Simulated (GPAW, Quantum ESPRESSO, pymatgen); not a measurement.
# Which functional reproduces the cell of Cs2SnI6?

The experiment: a structure determination of Cs2SnI6 (doi:10.1021/ic401215x, 2013; from the Crystallography Open Database) gives coordinates of symmetry Fm-3m and, in the standard setting, a = 11.6276 Å, at 293 K. No second independent entry passed a screen for date, conditions and known doubts. An edge of 11.6416 Å at 300 K is reported in pmc:9919842. The calculations give a static lattice, without the thermal and zero-point expansion that the measured cell holds, so a cell somewhat smaller than measured can be the better one. The base settings aren't converged: a higher cutoff moves the PBE volume by -1.5 %. How near does each level of theory come, and at what cost?

Program: Quantum ESPRESSO 7.5. Level of theory: plane-wave DFT, scalar-relativistic, without spin-orbit coupling; levels PBE, PBEsol, LDA, rVV10, rev-vdW-DF2 and PBE-D3(BJ), program as each step says. Results are calculated unless marked as measured.

**1. Set-up**

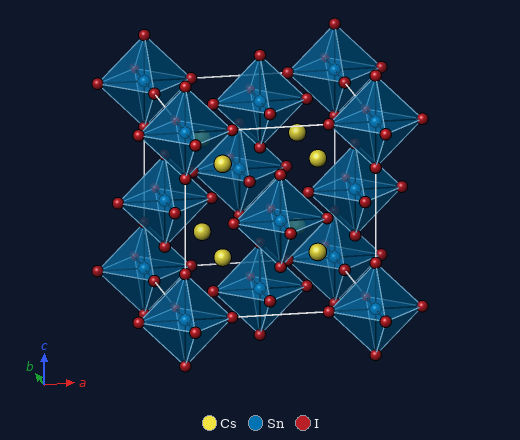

The cell as given, slightly off an axis (caesium yellow, tin blue, iodine red). This picture shows the conventional cell, with its axes. Some periodic images of atoms are drawn too.

**2. PBE, the base run (Quantum ESPRESSO, GBRV 1.5 ultrasoft)**

The work starts with PBE at the base settings of this series. The cutoff is 544 eV.

pw.in reads:

```
&control
  calculation = 'vc-relax'
  pseudo_dir = './'
  outdir = './tmp'
  disk_io = 'none'
  tstress = .true.
  tprnfor = .true.
  forc_conv_thr = 3.89e-04
  etot_conv_thr = 1.0e-4
  nstep = 60
/
&system
  ibrav = 0
  nat = 9
  ntyp = 3
  ecutwfc = 40
  ecutrho = 240
  occupations = 'smearing'
  smearing = 'fd'
  degauss = 0.00367
/
&electrons
  conv_thr = 4.5e-08
  mixing_beta = 0.4
  electron_maxstep = 120
/
&ions
/
&cell
  press_conv_thr = 0.15
/
ATOMIC_SPECIES
  Cs 132.905 cs_pbe_v1.uspp.F.UPF
  Sn 118.710 sn_pbe_v1.4.uspp.F.UPF
  I 126.904 i_pbe_v1.uspp.F.UPF
CELL_PARAMETERS angstrom
  0.00000000 5.81380000 5.81380000
  5.81380000 0.00000000 5.81380000
  5.81380000 5.81380000 0.00000000
ATOMIC_POSITIONS crystal
  Cs 0.25000000 0.25000000 0.25000000
  Cs 0.75000000 0.75000000 0.75000000
  Sn 0.00000000 0.00000000 0.00000000
  I 0.75464000 0.24536000 0.24536000
  I 0.24536000 0.75464000 0.24536000
  I 0.24536000 0.75464000 0.75464000
  I 0.75464000 0.24536000 0.75464000
  I 0.24536000 0.24536000 0.75464000
  I 0.75464000 0.75464000 0.24536000
K_POINTS automatic
  4 4 4 0 0 0
```

On the command line:

```
$ OMP_NUM_THREADS=1 mpirun -n 4 pw.x -nk 4 -in pw.in > pw.x.log
```

The program printed:

```text
Program PWSCF v.7.5 starts

     This program is part of the open-source Quantum ESPRESSO suite
     for quantum simulation of materials; please cite
         "P. Giannozzi et al., J. Phys.:Condens. Matter 21 395502 (2009);
         "P. Giannozzi et al., J. Phys.:Condens. Matter 29 465901 (2017);
         "P. Giannozzi et al., J. Chem. Phys. 152 154105 (2020);
          URL
     in publications or presentations arising from this work. More details at

     Parallel version (MPI & OpenMP), running on       4 processor cores
     Number of MPI processes:                 4
     Threads/MPI process:                     1

     MPI processes distributed on     1 nodes
     44394 MiB available memory on the printing compute node when the environment starts

     Current dimensions of program PWSCF are:
     Max number of different atomic species (ntypx) = 10
     Max number of k-points (npk) =  40000
     Max angular momentum in pseudopotentials (lmaxx) =  4
     Message from routine setup:
     using ibrav=0 with symmetry is DISCOURAGED, use correct ibrav instead

     K-points division:     npool     =       4
     Subspace diagonalization in iterative solution of the eigenvalue problem:
     a serial algorithm will be used

     G-vector sticks info
     --------------------
     sticks:   dense  smooth     PW     G-vecs:    dense   smooth      PW
     Sum        4009    2677    745               166311    90777   13323

     Using Slab Decomposition

     bravais-lattice index     =            0
     lattice parameter (alat)  =      15.5372  a.u.
     unit-cell volume          =    2652.2036 (a.u.)^3
     number of atoms/cell      =            9
     number of atomic types    =            3
     number of electrons       =        74.00
     number of Kohn-Sham states=           44
     kinetic-energy cutoff     =      40.0000  Ry
     charge density cutoff     =     240.0000  Ry
     scf convergence threshold =      4.5E-08
     mixing beta               =       0.4000
     number of iterations used =            8  plain     mixing
     energy convergence thresh.=      1.0E-04
     force convergence thresh. =      3.9E-04
     press convergence thresh. =      1.5E-01
     Exchange-correlation= SLA  PW   PBE  PBE
                           (   1   4   3   4   0   0   0)
     nstep                     =           60

     celldm(1)=  15.537243  celldm(2)=   0.000000  celldm(3)=   0.000000
     celldm(4)=   0.000000  celldm(5)=   0.000000  celldm(6)=   0.000000

     crystal axes: (cart. coord. in units of alat)
               a(1) = (   0.000000   0.707107   0.707107 )
               a(2) = (   0.707107   0.000000   0.707107 )
               a(3) = (   0.707107   0.707107   0.000000 )

     reciprocal axes: (cart. coord. in units 2 pi/alat)
               b(1) = ( -0.707107  0.707107  0.707107 )
               b(2) = (  0.707107 -0.707107  0.707107 )
               b(3) = (  0.707107  0.707107 -0.707107 )

     PseudoPot. # 1 for Cs read from file:
     ./cs_pbe_v1.uspp.F.UPF
     Pseudo is Ultrasoft + core correction, Zval =  9.0
     Generated by new atomic code, or converted to UPF format
     Using radial grid of  905 points,  6 beta functions with:
                l(1) =   0
                l(2) =   0
                l(3) =   1
                l(4) =   1
                l(5) =   2
                l(6) =   2
     Q(r) pseudized with  6 coefficients,  rinner =    1.500   1.500   1.500
                                                       1.500   1.500

     PseudoPot. # 2 for Sn read from file:
     ./sn_pbe_v1.4.uspp.F.UPF
     Pseudo is Ultrasoft + core correction, Zval = 14.0
     Generated by new atomic code, or converted to UPF format
     Using radial grid of  891 points,  6 beta functions with:
                l(1) =   0
                l(2) =   0
                l(3) =   1
                l(4) =   1
[...]
Q(r) pseudized with  8 coefficients,  rinner =    1.350   1.350   1.350
                                                       1.350   1.350

     PseudoPot. # 3 for I  read from file:
     ./i_pbe_v1.uspp.F.UPF
     Pseudo is Ultrasoft + core correction, Zval =  7.0
     Generated by new atomic code, or converted to UPF format
     Using radial grid of  893 points,  6 beta functions with:
[...]
Q(r) pseudized with  8 coefficients,  rinner =    1.500   1.500   1.500
                                                       1.500   1.500

     atomic species   valence    mass     pseudopotential
     Cs                9.00   132.90500     Cs( 1.00)
     Sn               14.00   118.71000     Sn( 1.00)
     I                 7.00   126.90400     I ( 1.00)

     48 Sym. Ops., with inversion, found

   Cartesian axes

     site n.     atom                  positions (alat units)
         1        Cs     tau(   1) = (   0.3535534   0.3535534   0.3535534  )
         2        Cs     tau(   2) = (   1.0606602   1.0606602   1.0606602  )
         3        Sn     tau(   3) = (   0.0000000   0.0000000   0.0000000  )
         4        I      tau(   4) = (   0.3469914   0.7071068   0.7071068  )
         5        I      tau(   5) = (   0.7071068   0.3469914   0.7071068  )
[...]
Using radial grid of  905 points,  6 beta functions with:
[...]
Q(r) pseudized with  6 coefficients,  rinner =    1.500   1.500   1.500
                                                       1.500   1.500

     PseudoPot. # 2 for Sn read from file:
     ./sn_pbe_v1.4.uspp.F.UPF
     Pseudo is Ultrasoft + core correction, Zval = 14.0
     Generated by new atomic code, or converted to UPF format
     Using radial grid of  891 points,  6 beta functions with:
[...]
Q(r) pseudized with  8 coefficients,  rinner =    1.350   1.350   1.350
                                                       1.350   1.350

     PseudoPot. # 3 for I  read from file:
     ./i_pbe_v1.uspp.F.UPF
     Pseudo is Ultrasoft + core correction, Zval =  7.0
     Generated by new atomic code, or converted to UPF format
     Using radial grid of  893 points,  6 beta functions with:
[...]
l(2) =   0
                l(3) =   1
                l(4) =   1
                l(5) =   2
                l(6) =   2
     Q(r) pseudized with  8 coefficients,  rinner =    1.500   1.500   1.500
                                                       1.500   1.500

     atomic species   valence    mass     pseudopotential
     Cs                9.00   132.90500     Cs( 1.00)
     Sn               14.00   118.71000     Sn( 1.00)
     I                 7.00   126.90400     I ( 1.00)

     48 Sym. Ops., with inversion, found

   Cartesian axes

     site n.     atom                  positions (alat units)
         1        Cs     tau(   1) = (   0.3654073   0.3654073   0.3654073  )
         2        Cs     tau(   2) = (   1.0962218   1.0962218   1.0962218  )
         3        Sn     tau(   3) = (  -0.0000000   0.0000000   0.0000000  )
         4        I      tau(   4) = (   0.3541573   0.7308145   0.7308145  )
         5        I      tau(   5) = (   0.7308145   0.3541573   0.7308145  )
         6        I      tau(   6) = (   1.1074717   0.7308145   0.7308145  )
         7        I      tau(   7) = (   0.7308145   1.1074717   0.7308145  )
         8        I      tau(   8) = (   0.7308145   0.7308145   0.3541573  )
         9        I      tau(   9) = (   0.7308145   0.7308145   1.1074717  )

     number of k points=     8  Fermi-Dirac smearing, width (Ry)=  0.0037
     [... k-point list left out ...]

     Dense  grid:   184007 G-vectors     FFT dimensions: (  80,  80,  80)

     Smooth grid:    99965 G-vectors     FFT dimensions: (  72,  72,  72)

     Estimated max dynamical RAM per process >     332.86 MB

     Estimated total dynamical RAM >       1.17 GB

     Check: negative core charge=   -0.000001

     Initial potential from superposition of free atoms

     starting charge      72.9205, renormalised to      74.0000
     Starting wfcs are   59 randomized atomic wfcs

[...]
per-process dynamical memory:   174.2 Mb

     Self-consistent Calculation

[...]
total energy              =    -679.88785557 Ry
[...]
iteration #  6     ecut=    40.00 Ry     beta= 0.40
     Davidson diagonalization with overlap
     ethr =  9.82E-08,  avg # of iterations =  2.8

     total cpu time spent up to now is      414.5 secs

     total energy              =    -679.88787694 Ry
     estimated scf accuracy    <       0.00000596 Ry

     iteration #  7     ecut=    40.00 Ry     beta= 0.40
     Davidson diagonalization with overlap
     ethr =  8.06E-09,  avg # of iterations =  4.2

     total cpu time spent up to now is      419.5 secs

     total energy              =    -679.88787989 Ry
     estimated scf accuracy    <       0.00000059 Ry

     iteration #  8     ecut=    40.00 Ry     beta= 0.40
     Davidson diagonalization with overlap
     ethr =  7.91E-10,  avg # of iterations =  5.6

     total cpu time spent up to now is      425.7 secs

     total energy              =    -679.88788046 Ry
     estimated scf accuracy    <       0.00000011 Ry

     iteration #  9     ecut=    40.00 Ry     beta= 0.40
     Davidson diagonalization with overlap
     ethr =  1.48E-10,  avg # of iterations =  4.1

     total cpu time spent up to now is      430.9 secs

     total energy              =    -679.88788050 Ry
     estimated scf accuracy    <          4.9E-09 Ry

     iteration # 10     ecut=    40.00 Ry     beta= 0.40
     Davidson diagonalization with overlap
     ethr =  6.57E-12,  avg # of iterations =  5.1

     total cpu time spent up to now is      436.0 secs

     End of self-consistent calculation
     [... eigenvalues left out ...]
     the Fermi energy is     2.6724 ev

!    total energy              =    -679.88788051 Ry
     estimated scf accuracy    <          3.3E-10 Ry
     smearing contrib. (-TS)   =      -0.00026678 Ry
     internal energy E=F+TS    =    -679.88761372 Ry

     The total energy is F=E-TS. E is the sum of the following terms:
     one-electron contribution =    -151.83812632 Ry
     hartree contribution      =     105.68437419 Ry
     xc contribution           =    -393.93674825 Ry
     ewald contribution        =    -239.79711335 Ry

     convergence has been achieved in  10 iterations

     Forces acting on atoms (cartesian axes, Ry/au):

[...]
atom    5 type  3   force =    -0.00000000    0.00004669    0.00000000
     atom    6 type  3   force =    -0.00004669   -0.00000000    0.00000000
     atom    7 type  3   force =     0.00000000   -0.00004669   -0.00000000
     atom    8 type  3   force =    -0.00000000    0.00000000    0.00004669
     atom    9 type  3   force =     0.00000000   -0.00000000   -0.00004669

     Total force =     0.000114     Total SCF correction =     0.000004

     Computing stress (Cartesian axis) and pressure

          total   stress  (Ry/bohr**3)                   (kbar)     P=        0.14
   0.00000094   0.00000000   0.00000000            0.14        0.00        0.00
   0.00000000   0.00000094   0.00000000            0.00        0.14        0.00
   0.00000000   0.00000000   0.00000094            0.00        0.00        0.14

     Message from routine punch:
     Nothing written, as per user request (disk_io='none')

     [... timings left out ...]
=------------------------------------------------------------------------------=
   JOB DONE.
=------------------------------------------------------------------------------=
```

The job ended after 7.4 min (4 MPI ranks of Arm Neoverse V1, shared host; peak memory 1.4 GiB).

Step by step:

| step | energy less that of the first step (eV) | largest force (eV/Å) | volume (Å³) |
| --- | --- | --- | --- |
| 1 | 0.0000 | 0.3007 | 393.02 |
| 2 | -0.0376 | 0.2102 | 396.17 |
| 3 | -0.0685 | 0.1234 | 399.66 |
| 4 | -0.0989 | 0.0118 | 404.94 |
| 5 | -0.1176 | 0.1194 | 412.77 |
| 6 | -0.1207 | 0.1359 | 414.94 |
| 7 | -0.1250 | 0.1410 | 417.32 |
| 8 | -0.1320 | 0.1363 | 420.92 |
| 9 | -0.1417 | 0.1118 | 426.35 |
| 10 | -0.1508 | 0.0450 | 434.59 |
| 11 | -0.1517 | 0.0156 | 435.37 |
| 12 | -0.1519 | 0.0015 | 434.66 |
| 13 | -0.1519 | 0.0010 | 433.89 |
| 14 | -0.1557 | 0.0012 | 433.89 |

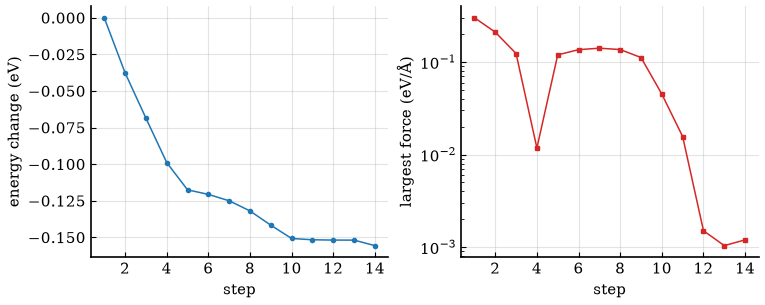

Energy and largest force along the relaxation.

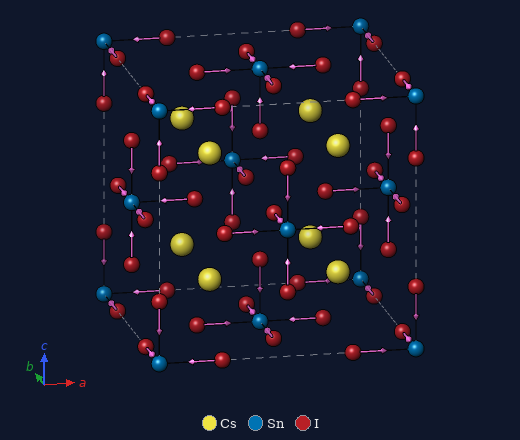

Displacements in the relaxation, exaggerated, measured against the changing cell; the longest in the cell stands for 0.04 Å. Some periodic images of atoms are drawn too.

| conventional cell, symmetrised | before | after | change |
| --- | --- | --- | --- |
| a (Å) | 11.628 | 12.017 | +3.4 % |
| b (Å) | 11.628 | 12.017 | +3.4 % |
| c (Å) | 11.628 | 12.017 | +3.4 % |
| volume (Å³/atom) | 43.67 | 48.21 | +10.4 % |

The atoms that moved most (Å, as changes of fractional coordinates times the final cell):

| atom | dx | dy | dz | length |
| --- | --- | --- | --- | --- |
| I4 | -0.037 | 0.000 | 0.000 | 0.037 |
| I5 | 0.000 | -0.037 | 0.000 | 0.037 |
| I8 | 0.000 | 0.000 | -0.037 | 0.037 |
| I6 | 0.037 | 0.000 | 0.000 | 0.037 |
| I7 | 0.000 | 0.037 | 0.000 | 0.037 |
| I9 | 0.000 | 0.000 | 0.037 | 0.037 |

The relaxed structure:

```cif
data_structure
_symmetry_space_group_name_H-M 'P 1'
_symmetry_Int_Tables_number 1
_cell_length_a 8.4976
_cell_length_b 8.4976
_cell_length_c 8.4976
_cell_angle_alpha 60.000
_cell_angle_beta 60.000
_cell_angle_gamma 60.000
_cell_volume 433.89
loop_
_atom_site_label
_atom_site_type_symbol
_atom_site_fract_x
_atom_site_fract_y
_atom_site_fract_z
_atom_site_occupancy
Cs1 Cs 0.25000 0.25000 0.25000 1
Cs2 Cs 0.75000 0.75000 0.75000 1
Sn3 Sn 0.00000 0.00000 0.00000 1
I4 I 0.75770 0.24230 0.24230 1
I5 I 0.24230 0.75770 0.24230 1
I6 I 0.24230 0.75770 0.75770 1
I7 I 0.75770 0.24230 0.75770 1
I8 I 0.24230 0.24230 0.75770 1
I9 I 0.75770 0.75770 0.24230 1
```

Quantum ESPRESSO ends a cell relaxation with one calculation on a basis chosen anew, whose energy isn't comparable with those of the walk. The program keeps the symmetry of the start, so no distortion to lower symmetry was tested.

Conventional cell: a = 12.0175 Å (+3.35 %); volume 48.210 Å³ an atom.

PBE: volume error +10.4 %.

**3. PBEsol**

PBEsol was built with lattice constants of solids in mind.

Changes to pw.in since step 2:

```diff
@@ -32,5 +32,5 @@
 ATOMIC_SPECIES
-  Cs 132.905 cs_pbe_v1.uspp.F.UPF
-  Sn 118.710 sn_pbe_v1.4.uspp.F.UPF
-  I 126.904 i_pbe_v1.uspp.F.UPF
+  Cs 132.905 cs_pbesol_v1.uspp.F.UPF
+  Sn 118.710 sn_pbesol_v1.4.uspp.F.UPF
+  I 126.904 i_pbesol_v1.uspp.F.UPF
 CELL_PARAMETERS angstrom
```

The program printed:

```text
[banner, memory and clock lines left out]
Program PWSCF v.7.5 starts

          URL

     Message from routine setup:
     using ibrav=0 with symmetry is DISCOURAGED, use correct ibrav instead

     G-vector sticks info

     bravais-lattice index     =            0
     lattice parameter (alat)  =      15.5372  a.u.
     unit-cell volume          =    2652.2036 (a.u.)^3
     number of atoms/cell      =            9
[...]
Total force =     0.000704     Total SCF correction =     0.000011

     Computing stress (Cartesian axis) and pressure

          total   stress  (Ry/bohr**3)                   (kbar)     P=        0.03
[...]
0.00000000   0.00000021   0.00000000            0.00        0.03        0.00
  -0.00000000  -0.00000000   0.00000021           -0.00       -0.00        0.03

     Message from routine punch:
     Nothing written, as per user request (disk_io='none')

     [... timings left out ...]
[key lines of the parts left out:]
!    total energy              =    -676.07361733 Ry
the Fermi energy is     3.6629 ev
convergence has been achieved in  11 iterations
```

The job ended after 6.1 min (4 MPI ranks; peak memory 1.4 GiB; 25 min of CPU time).

Conventional cell: a = 11.5349 Å (-0.80 %); volume 42.633 Å³ an atom.

PBEsol: volume error -2.4 %, against +10.4 % for PBE; the edges move by 4.02 % at most.

**4. LDA**

LDA binds too strongly as a rule, so it should give a small cell.

Changes to pw.in since step 3:

```diff
@@ -32,5 +32,5 @@
 ATOMIC_SPECIES
-  Cs 132.905 cs_pbesol_v1.uspp.F.UPF
-  Sn 118.710 sn_pbesol_v1.4.uspp.F.UPF
-  I 126.904 i_pbesol_v1.uspp.F.UPF
+  Cs 132.905 cs_lda_v1.uspp.F.UPF
+  Sn 118.710 sn_lda_v1.4.uspp.F.UPF
+  I 126.904 i_lda_v1.uspp.F.UPF
 CELL_PARAMETERS angstrom
```

The program printed:

```text
[banner, memory and clock lines left out]
Program PWSCF v.7.5 starts

          URL

     Message from routine setup:
     using ibrav=0 with symmetry is DISCOURAGED, use correct ibrav instead

     G-vector sticks info

     bravais-lattice index     =            0
     lattice parameter (alat)  =      15.5372  a.u.
     unit-cell volume          =    2652.2036 (a.u.)^3
     number of atoms/cell      =            9
[...]
SCF correction compared to forces is large: reduce conv_thr to get better values

     Computing stress (Cartesian axis) and pressure

          total   stress  (Ry/bohr**3)                   (kbar)     P=        0.68
[...]
0.00000000   0.00000461   0.00000000            0.00        0.68        0.00
   0.00000000   0.00000000   0.00000461            0.00        0.00        0.68

     Message from routine punch:
     Nothing written, as per user request (disk_io='none')

     [... timings left out ...]
[key lines of the parts left out:]
!    total energy              =    -673.72240062 Ry
the Fermi energy is     4.2792 ev
convergence has been achieved in  10 iterations
```

Wall time 5.5 min (4 MPI ranks); peak memory 1.3 GiB; 22 min of CPU time.

Conventional cell: a = 11.2573 Å (-3.18 %); volume 39.628 Å³ an atom.

LDA: volume error -9.3 %, against +10.4 % for PBE; the edges move by 6.33 % at most.

[end of part 1 of 2]

[Logs are printed without paths, hosts, clocks, repeated set-up lines and the standing remarks that a program may print on its own settings, such as how far it seeks lower states.]

[Hosts, paths, dates, database ids (printed as entryN), source tags and the programs' standing remarks are cut or masked in the printed files.]

[Quantum ESPRESSO's closing line is left out.]
